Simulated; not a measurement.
# Charge state +1 of V_Al in AlH3 (R-3c), part 2 of 2

How does the lattice of AlH3 (R-3c) respond to V_Al at charge +1, and which states lie at the filling edge? The model is a cell of 64 host atoms with 1 Al taken out.

Plane-wave PAW DFT, PBEsol; relaxation and single points of a defect supercell at fixed charge in a uniform background.

So far: Set-up; Geometry, PBEsol.

## 2. Geometry, PBEsol (continued)

Level of this step: plane-wave PAW DFT, PBEsol; relaxation of all atoms of a defect supercell at fixed charge in a uniform background.

Relaxation path (22 of 35):

| step | energy less that of the first step (eV) | largest force component (eV/Å) |
| --- | --- | --- |
| 1 | 0.0000 | 0.8793 |
| 3 | -1.4269 | 0.5491 |
| 4 | -1.8295 | 0.7130 |
| 6 | -2.8396 | 2.0991 |
| 7 | -3.7463 | 1.8918 |
| 9 | -4.3125 | 0.7125 |
| 11 | -4.7959 | 0.6414 |
| 12 | -4.9073 | 1.0990 |
| 14 | -5.1784 | 0.2224 |
| 16 | -5.5153 | 0.7438 |
| 17 | -5.7455 | 0.8345 |
| 19 | -6.2855 | 1.0007 |
| 20 | -6.4151 | 0.8531 |
| 22 | -6.6505 | 0.3994 |
| 24 | -6.7883 | 0.1328 |
| 25 | -6.8140 | 0.2611 |
| 27 | -6.8244 | 0.0808 |
| 29 | -6.8320 | 0.1928 |
| 30 | -6.8280 | 0.1049 |
| 32 | -6.8386 | 0.0317 |
| 33 | -6.8388 | 0.0225 |
| 35 | -6.8389 | 0.0029 |

Relaxation steps 8, 26, 30, 34 were tried and not accepted.

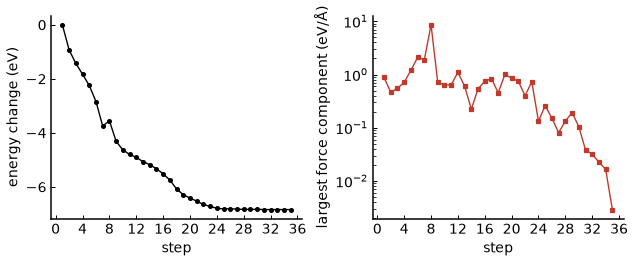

Energy and largest force along the relaxation.

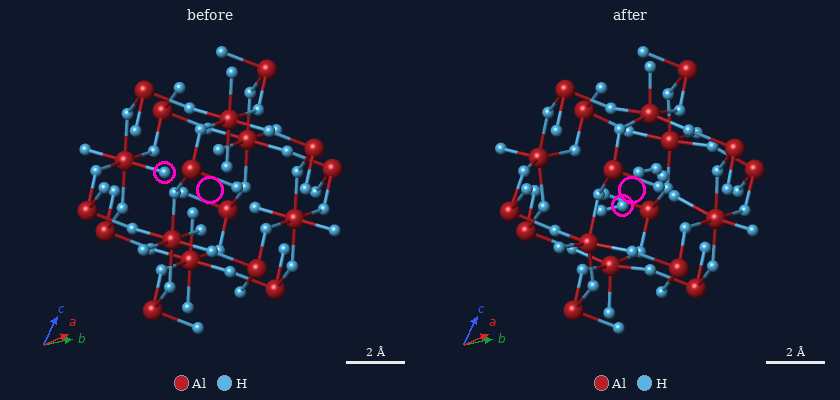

Before and after: the atoms that start within 5 Å of the centre. H13, which moves most, is ringed if it is among them. A ring with no atom in it marks the empty centre.

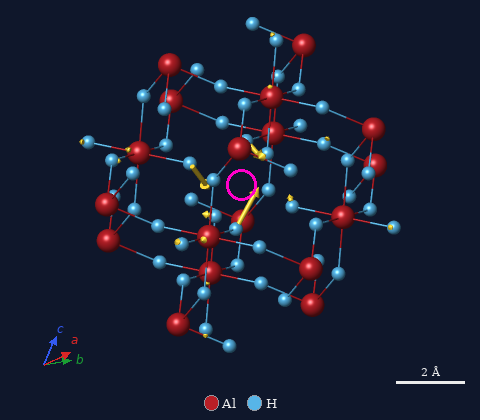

Displacements in the relaxation from the typed sites near the centre, scaled, the mean shift taken out; the longest in the cell stands for 2.52 Å. A ring marks the centre wherever it is empty.

The atoms that moved most (Å, from the sites as typed, ahead of the random displacement, the mean shift of all atoms taken out):

```csv
atom,dx,dy,dz,length
H13,-2.180,1.221,0.358,2.525
H38,0.497,-1.081,2.143,2.451
H28,-0.095,1.207,0.157,1.221
H43,0.366,0.061,-0.389,0.538
H23,0.173,-0.292,-0.355,0.491
H56,0.056,-0.379,0.138,0.407
Al33,0.280,0.055,-0.220,0.361
Al9,-0.097,-0.272,-0.192,0.347
```

The largest force component ends at 0.0029 eV/Å, within the tolerance of 0.01 eV/Å. The energy fell by 6.84 eV, counted from the randomly displaced start.

Neighbours of the ideal centre at the end:

```csv
atom,distance (Å)
H28,1.414
H56,1.539
H13,1.641
H38,1.711
H23,1.844
H43,1.881
H39,3.006
H21,3.024
H52,3.034
H14,3.056
```

Among the atoms that came to bonding distance: H56–H28 0.90 Å (from 2.46); H23–H13 0.79 Å (from 2.46); H43–H38 0.79 Å (from 2.42).

## 3. Levels and charges at this geometry

Defect states can disperse in a cell of this size, so the energy is taken again at a 2×2×2 shifted mesh, on the relaxed structure. This run also reports how far each state near the gap is spread, and the spin density at the nuclei.

The sampling is now a 2×2×2 shifted mesh.

Input file qp1_M2.point/input.yaml:

```yaml
crystal:
  checkpoint: "../qp1_M2.relax.run"
  host: checkpoint
total_charge: 1
basis:
  ecutwfc: 420
  xc_grid: 2
hamiltonian:
  xc: pbesol
kpoints:
  mp_grid: { grid: [2, 2, 2], shift: [0.5, 0.5, 0.5] }
magnetization:
  spin_polarized: true
  initial_magnetization: 2
  spin_locking: { lock_magnetization: hard }
scf:
  occupations: { method: fermi_dirac, width: 0.01 }
  max_iter: 100
output:
  forces: true
  eigenvalues: true
  charged_corrections:
    epsilon: [4.97, 4.97, 5.17]
    static_epsilon: [11.61, 11.61, 14.44]
    defect_position: [0.5, 0.5, 0.5]
  eigenstates: { localisation: true }
  populations: true
  efg: {}
checkpoint:
  read: "../qp1_M2.relax.run"
  write: "../qp1_M2.point.run"
  compress: false
  write_wavefunctions: false
  write_every: 100000
```

Command:

```console
$ dft run input.yaml --threads 2 --pin off --max-ram 3768MiB --backend cpu --events-out ev --progress --plain --runs-dir out
```

Numbers of over 12 decimals in the logs are rounded to 6 here.

The program printed:

```text
[...]
crystal.checkpoint: the structure is that of <dir>, a `relax` run, at its step 35: its result, under pbesol at a charge of 1 e; 63 atoms read, 0 with a starting moment; crystal.structure_sha256 for this input is
[...]
Crystal: 63 atoms, lattice volume = 513.518 Å³
Basis set: ecut = 420 eV, 10017 PW (Γ), exchange–correlation on 128×128×128 points (8 copies of the dense FFT grid, shifted against one another)
Bands: 110, of which v1, the nominal top of the filled ones, is band 46 counted from 1 (45 counted from 0)
Symmetry: 1 space group operations
[...]
k-points: 4 of 8 (time reversal used)
[...]
Starting moments: Σ|m| = 2 μB on 63 of 63 sites; this step starts from the density that it was given
[...]
iter 1 solved again at ethr=5.86e-5 eV; its pass at ethr=3.10e-3 eV (dr2=5.39e-2 eV) is discarded
[...]
SCF iter   8: F=-8618.153713 eV  HF=-8618.153713 eV  |F-HF|=3.98e-10  |Δ(HF+E_count)|=   2.13e-8  Δρ=1.75e-7 (↑1.75e-7 ↓1.60e-7)  dr2=1.36e-9  dr2_m=1.61e-11  M=2.000 μB ∫|m|=2.022 μB  ethr=1.33e-11  ⟨swp⟩=3.0  Hψ=1584  notcnv=0
SCF 1 converged in 8 iterations: F = -8618.153713 eV  dr2 = 1.36e-9
[...]
SCF converged after 8 iterations
Stability checked in part: among states of this total moment the steps that led to this state did not find it unstable. No probe was made; neither looks for a lower state of another moment (fixed_total_moment; see scf.lower_state_search)
Magnetization: 2.0000 μB (47.0000 up, 45.0000 down)
Absolute magnetization: 2.0224 μB (∫|ρ↑−ρ↓|, with the PAW one-centre terms)
[...]
Per-site moments (μB) at R_I (Å): [(0.013607, 0.713730), (0.00692225, 0.696304), (0.00345206, 0.713730), [... 60 left out ...]
Free energy (F): -8618.153713 eV
[...]
Internal energy: -8618.153074 eV  (E = F + TS)
E sigma→0 (E₀):  -8618.153393 eV
Entropy (-TS):   -0.000639 eV (-0.010 meV/atom)
Fermi energy:    4.206041 (↑ 4.622250, ↓ 2.523217) eV
[...]
--- Forces (eV/Å), atoms counted from 1 ---
  atom   1  Al    -0.01658924     0.00635238    -0.04899571
  atom   2  Al     0.01249825     0.02634466    -0.01089715
  [... 10 atoms left out ...]
  atom  13  H      0.06372891     0.01314683    -0.14651278
  atom  14  H      0.03612453     0.02970334     0.03244477
  [... 6 atoms left out ...]
  atom  21  H     -0.01979957    -0.03291342     0.00857668
  [... 1 atom left out ...]
  atom  23  H      0.01324573    -0.00248804     0.15265971
  [... 4 atoms left out ...]
  atom  28  H      0.14501266     0.06330264    -0.05676477
  [... 9 atoms left out ...]
  atom  38  H     -0.00116890    -0.02052877    -0.13391452
  atom  39  H      0.07848410     0.03466817    -0.02487966
  [... 3 atoms left out ...]
  atom  43  H     -0.11051843    -0.01259300     0.03948964
  [... 8 atoms left out ...]
  atom  52  H     -0.14430640    -0.03203476     0.02055659
  [... 3 atoms left out ...]
  atom  56  H     -0.02945860    -0.12410538    -0.10767765
  [... 7 atoms left out ...]
  max |Σ_I F_I| component: 8.41e-6 eV/Å
--- PAW observables at the nuclei: V_zz in 10²¹ V/m², potentials from the cell's mean, atoms counted from 1 ---
  [... 24 lines on atoms farther from the defect left out ...]
  atom  13  H  V_zz =    +2.405372   η = 0.0946   by run symmetry: allowed
            electrostatic potential = -36.416296 V   contact ρ = 2.842301 e/Å³   contact ρ_s (e/Å³): all electrons +0.017817, valence +0.017824
  atom  14  H  V_zz =    +1.055062   η = 0.2940   by run symmetry: allowed
[...]
atom  21  H  V_zz =    +1.077532   η = 0.2637   by run symmetry: allowed
[...]
atom  23  H  V_zz =    +2.371564   η = 0.1762   by run symmetry: allowed
[...]
atom  28  H  V_zz =    +1.306762   η = 0.0921   by run symmetry: allowed
[...]
atom  38  H  V_zz =    +2.422827   η = 0.1676   by run symmetry: allowed
[...]
atom  39  H  V_zz =    +0.886133   η = 0.3571   by run symmetry: allowed
[...]
atom  43  H  V_zz =    +2.412267   η = 0.1323   by run symmetry: allowed
[...]
atom  52  H  V_zz =    +1.057199   η = 0.2763   by run symmetry: allowed
[...]
atom  56  H  V_zz =    +1.524045   η = 0.0421   by run symmetry: allowed
[...]
F Makov-Payne    = n/a  (the rows are of the electrons' constant alone; dft place-levels tells what screens the charge)
[...]
--- Band table (eV; the first three rows and the last of 8) ---
[...]
[... further k-points left out ...]
--- Löwdin populations: 63 sites ---
  site symbol       q [e]    m [muB]
     0     Al      2.3573     0.0746
     1     Al      2.3623     0.0452
  [... 10 atoms left out ...]
    12      H      0.9237     0.0116
    13      H      1.1847    -0.0000
  [... 6 atoms left out ...]
    20      H      1.1853     0.0004
  [... 1 atom left out ...]
    22      H      0.9421     0.0039
  [... 4 atoms left out ...]
    27      H      1.0132     0.1371
  [... 9 atoms left out ...]
    37      H      0.9359     0.0007
    38      H      1.1856    -0.0014
  [... 3 atoms left out ...]
    42      H      0.9181     0.0049
  [... 8 atoms left out ...]
    51      H      1.1894     0.0084
  [... 3 atoms left out ...]
    55      H      1.0447     0.1059
  [... 7 atoms left out ...]
  spilling = 0.009720 (of n_electrons = 92.000000)
```

The job ended after 64 s (2 threads of Arm Neoverse V1, shared host; peak memory 1.2 GiB).

Under PBEsol at a 2×2×2 shifted mesh the largest force component on this structure is 0.26 eV/Å, so it isn't at rest in these settings.

From eigenstates.tsv, first k-point; energies on the run's zero. The participation number counts the atoms that a state is spread over, of 63; bands count from 0.

```csv
spin,band,energy (eV),occupation,participation,largest share on,share
down,39,0.554,1.00,38.0,H51,0.07
down,40,0.678,1.00,30.5,H3,0.09
down,41,0.693,1.00,30.5,H5,0.08
down,42,0.968,1.00,33.8,H45,0.05
down,43,1.054,1.00,26.2,H60,0.09
down,44,1.097,1.00,22.4,H62,0.09
down,45,4.077,0.00,16.9,H28,0.15
down,46,4.301,0.00,47.7,Al33,0.04
down,47,4.784,0.00,57.0,Al41,0.03
down,48,4.920,0.00,49.9,Al2,0.04
down,49,5.151,0.00,54.4,Al9,0.03
up,41,0.644,1.00,30.7,H6,0.07
up,42,0.922,1.00,33.4,H40,0.05
up,43,1.018,1.00,25.5,H60,0.09
up,44,1.058,1.00,22.3,H62,0.09
up,45,3.326,1.00,11.8,H28,0.19
up,46,4.122,1.00,46.0,Al33,0.05
up,47,4.658,0.03,57.1,Al9,0.03
up,48,4.803,0.00,49.7,Al2,0.04
up,49,4.990,0.00,53.7,Al9,0.04
up,50,5.268,0.00,52.9,Al33,0.05
up,51,5.444,0.00,51.6,Al49,0.05
```

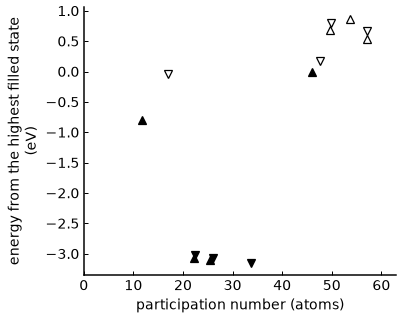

States next to the filling edge at the first k-point: energy against spread. Filled marks are occupied, open marks empty; triangles up and down are the spins.

Under PBEsol at the first k-point of a 2×2×2 shifted mesh, the highest filled state is spin up, spread over 46 of 63 atoms, and the lowest empty one, 0.04 eV below it, is spin down, spread over 17 of 63 atoms.

Löwdin populations of the atoms near the centre, and their excess over far atoms of the same element, which can also hold differences between inequivalent host sites (the log counts sites from 0):

```
atom  distance from the centre (Å)  electrons  excess
 H28                          1.41      1.013  -0.177
 H56                          1.54      1.045  -0.145
 H13                          1.64      0.924  -0.266
 H38                          1.71      0.936  -0.254
 H23                          1.84      0.942  -0.248
 H43                          1.88      0.918  -0.272
 H39                          3.01      1.186  -0.004
 H21                          3.02      1.185  -0.005
```

The atoms' spheres hold 0.47 of the 2 μB, none over 0.03 μB.

Contact couplings A = (2/3) μ0 ge μB gN μN ρs / (2S h), for each element's most abundant magnetic isotope:

```csv
atom,isotope,distance from the centre (Å),contact spin density (e/Å³),A (MHz)
Al25,27Al,3.18,2.72,234.9
Al49,27Al,3.16,2.32,200.4
Al18,27Al,4.34,2.17,187.6
Al33,27Al,3.54,2.16,186.4
Al1,27Al,5.36,1.89,163.0
Al34,27Al,4.30,1.81,156.4
Al50,27Al,4.62,1.80,155.4
Al42,27Al,4.66,1.71,148.1
Al10,27Al,4.34,1.66,143.5
Al57,27Al,5.40,1.62,139.9
```

From the caveats of place-levels on the PBEsol run of this state at a 2×2×2 shifted mesh, each cut to its opening words:

- charge +1 (2 μB): how wide its charge is, is not read beside other atoms or cores, and a band state would take no correction
- charge +1 (2 μB): its alignment with the host at atomic sites is doubtful: the mean over the far sites moves by +0.0674 eV from their farther parts to their nearer, more than [...]
- charge +1 (2 μB): the host's ions (past the first shell or, of a walk that freed a part, those that it held) aren't shown at rest: they stand up to 0.315 Å off their sites, 2.23 [...]
- charge +1 (2 μB): its sublattices stand up to 0.0301 Å off the host's, which by the two runs' forces adds about +0.02 eV to its energy against the host's, and moves the band [...]
- charge +1 (2 μB): its displacements don't fall off away from the defect: farther atoms stand 0.051 Å off the host's places
- charge +1 (2 μB): its moments are held at its close (magnetization.spin_locking), by a field of 0.398 eV a Bohr magneton, and its energy and levels are of the state that this [...]

## 4. Summary of results

| Quantity | Value |
| --- | --- |
| charge | +1 |
| total moment | 2.00 μB, locked in the input |
| energy over the lowest state of this charge, uncorrected | 2.07 eV |
| energy gained in the first finished relaxation of this state as set up | 6.84 eV, from the randomly displaced start |
| largest displacement from the ideal sites | 2.52 Å |
| atoms nearest to the centre | H 1.41, H 1.54, H 1.64, H 1.71, H 1.84, H 1.88 Å |
| highest filled state at the first k-point | spin up, spread over 46 of 63 atoms |
| lowest empty state at the first k-point | 0.04 eV below it, spin down, spread over 17 of 63 atoms |

In words: At charge +1 the cell relaxes by 6.84 eV from its start (a figure that depends in part on that start) in its first finished relaxation; after the last one (PBEsol) atoms stand up to 2.52 Å from the ideal sites; at the first k-point the highest filled state is spread over 46 of 63 atoms and the lowest empty one lies 0.04 eV below it. place-levels (PBEsol) holds charge +1 at 0 μB (lowest) and 2 μB (2.28 eV over the lowest), and puts (+1/0) at 2.43 eV (with band filling) (no change of the lowest state) above the valence top, with a gap of 2.33 eV. Another run of this charge, with another spin or start, lies 2.07 eV lower under PBEsol at a 2×2×2 shifted mesh, so this is not the ground state. The energy fell by 6.839 eV from the randomly displaced start; against the sites as typed, H13 ends farthest off, by 2.52 Å, once the mean shift is taken out. Under PBEsol the spin or a carrier reads as spread out; as far as it is, those hyperfine couplings shrink as the cell grows and aren't those of a centre alone. Keep in mind: the images are only 8.7 Å apart; PBEsol makes the gap too small and tends to spread out bound carriers; force components of up to 0.26 eV/Å remain in a run at the final settings.

[Logs are printed without paths, hosts, clocks, repeated set-up lines and the standing remarks that a program may print on its own settings, such as how far it seeks lower states.]

[Hosts, paths, dates, database ids (printed as entryN), source tags and the programs' standing remarks are cut or masked in the printed files.]

[A defect's name tells the site on which it was built; relaxed atoms can leave that site.]

[For some hosts the program warned that the k-mesh of the response run may be too coarse for force constants and the static dielectric constant; such warnings are not shown here.]
